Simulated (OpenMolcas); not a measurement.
# C6H6 (fulvene) at BMK/def2-TZVP (RICD fitting)

Aim: the energy change on altering one bond length of C6H6 (fulvene) at BMK/def2-TZVP (RICD fitting), from 2 runs. 

The calculation is run with OpenMolcas 26.06.

**Measured values to compare with.**

NIST CCCBDB quotes, for the gas: dipole moment 0.42 D.

How close the calculation comes is told below.

### 1 The structure to begin with

The species is C6H6 (12 atoms), meant as a singlet with charge 0. As SMILES, `C=C1C=CC=C1`. The shape is that of a PBE0-D4/def2-TZVP optimisation.

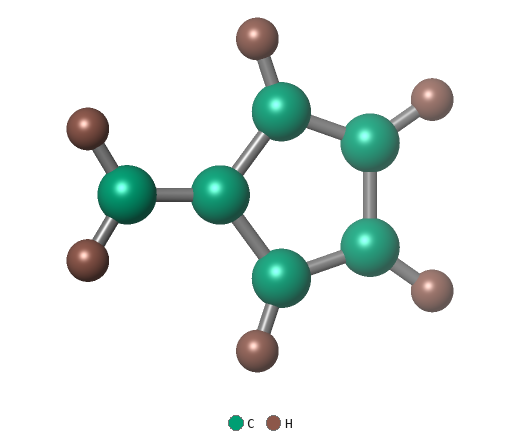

Viewed from a chosen angle; carbon teal, hydrogen brown.

### 2 A single-point energy at BMK/def2-TZVP (RICD fitting)

File job.input:

```
&GATEWAY
  BasLib=$CurrDir
  Coord
  12
  angstrom
  C       -0.818100      -1.597600       0.906600
  C       -0.269900      -0.537800       0.305500
  C        0.652900       0.430400       0.902600
  C        0.964800       1.337500      -0.041700
  C        0.261500       0.997400      -1.282700
  C       -0.471600      -0.113400      -1.081700
  H       -1.493400      -2.259800       0.376500
  H       -0.605400      -1.830200       1.944100
  H        1.002400       0.394600       1.924400
  H        1.624900       2.186300       0.076600
  H        0.333200       1.561600      -2.202900
  H       -1.104400      -0.624200      -1.793300
  Basis=def2-TZVP
  Group=NoSym
  RICD

&SEWARD

&SCF
  KSDFT=2
  1.0 HYB_MGGA_X_BMK
  1.0 GGA_C_BMK
  PrOrbitals=1 1
```

The basis set def2-TZVP is read from a file made from the Basis Set Exchange's data (not shown).

Command:

```sh
$ export MOLCAS_MEM=1860
$ pymolcas job.input > job.log
```

The log of the run:

```text
--- Start Module: gateway ---
[...]
--- Stop Module: gateway /rc=_RC_ALL_IS_WELL_ ---
--- Start Module: seward ---
[...]
      Basis functions          222
--- Stop Module: seward /rc=_RC_ALL_IS_WELL_ ---
[...]
--- Start Module: scf ---
[...]
       Convergence after  12 Iterations
[...]
::    Total KS-DFT energy                            -232.1028082855
[...]
      Total spin, S                                     0.0000000000
[...]
      Total electronic charge=   42.000000
      Total            charge=   -0.000000
[...]
      Dipole Moment (debye):
      Origin of the operator (angstrom)=    0.0460    0.0720   -0.0406
                   X= -2.4035E-01               Y= -4.6518E-01               Z=  2.6360E-01           Total=  5.8621E-01
      Quadrupole Moment (debye*angstrom):
[...]
--- Stop Module: scf /rc=_RC_ALL_IS_WELL_ ---
[...]
```

It took 79 s on 1 thread of Arm Neoverse V2, shared host; peak memory 0.27 GiB.

### 3 The distorted shape at the same level

File job.inp:

```
&GATEWAY
 BasLib=$CurrDir
 Coord
 12
 angstrom
 C       -0.810930      -1.541183       0.814584
 C       -0.262730      -0.481383       0.213484
 C        0.660070       0.486817       0.810584
 C        0.971970       1.393917      -0.133716
 C        0.268670       1.053817      -1.374716
 C       -0.464430      -0.056983      -1.173716
 H       -1.486230      -2.203383       0.284484
 H       -0.598230      -1.773783       1.852084
 H        1.009570       0.451017       1.832384
 H        1.632070       2.242717      -0.015416
 H        0.333200       1.561600      -2.202900
 H       -1.097230      -0.567783      -1.885316
 Basis=def2-TZVP
 Group=NoSym
 RICD

&SEWARD

&SCF
 KSDFT=2
 1.0 HYB_MGGA_X_BMK
 1.0 GGA_C_BMK
 PrOrbitals=1 1
```

The basis set def2-TZVP is read from a file made from the Basis Set Exchange's data (not shown).

Command:

```sh
$ export MOLCAS_MEM=1860
$ pymolcas job.inp > job.log
```

The log of the run:

```text
--- Start Module: gateway ---
[...]
--- Stop Module: gateway /rc=_RC_ALL_IS_WELL_ ---
--- Start Module: seward ---
[...]
      Basis functions          222
--- Stop Module: seward /rc=_RC_ALL_IS_WELL_ ---
[...]
--- Start Module: scf ---
[...]
       Convergence after  12 Iterations
[...]
::    Total KS-DFT energy                            -232.0934742816
[...]
      Total spin, S                                     0.0000000000
[...]
      Total electronic charge=   42.000000
      Total            charge=   -0.000000
[...]
      Dipole Moment (debye):
      Origin of the operator (angstrom)=    0.0531    0.1277   -0.1314
                   X= -2.4410E-01               Y= -4.6234E-01               Z=  2.4780E-01           Total=  5.7858E-01
      Quadrupole Moment (debye*angstrom):
[...]
--- Stop Module: scf /rc=_RC_ALL_IS_WELL_ ---
[...]
```

It took 72 s on 1 thread of Arm Neoverse V2, shared host; peak memory 0.27 GiB.

### 4 What came out

At BMK/def2-TZVP (RICD fitting):

| quantity | value |
| --- | --- |
| first shape: total energy | -232.10281 Eh |
| first shape: dipole moment | 0.59 D |
| first shape: HOMO energy | -6.98 eV |
| first shape: LUMO energy | -1.27 eV |
| first shape: HOMO–LUMO gap | 5.71 eV |
| distorted shape: total energy | -232.09347 Eh |
| distorted shape: dipole moment | 0.58 D |
| distorted shape: HOMO energy | -6.97 eV |
| distorted shape: LUMO energy | -1.27 eV |
| distorted shape: HOMO–LUMO gap | 5.71 eV |
| energy change with the C5–H11 bond shortened from 1.082 to 0.974 Å | 0.254 eV |

With the C5–H11 bond shortened from 1.082 to 0.974 Å the energy rises by 0.25 eV (24.5 kJ/mol). The first shape isn't relaxed at this level, so the change isn't measured from a minimum. The measured dipole moment is 0.42 D (NIST CCCBDB); the computed value is 0.17 D (40 %) too high. Mulliken charges (distorted shape) run from -0.25 on C3 to +0.23 on C2; they depend strongly on the basis.
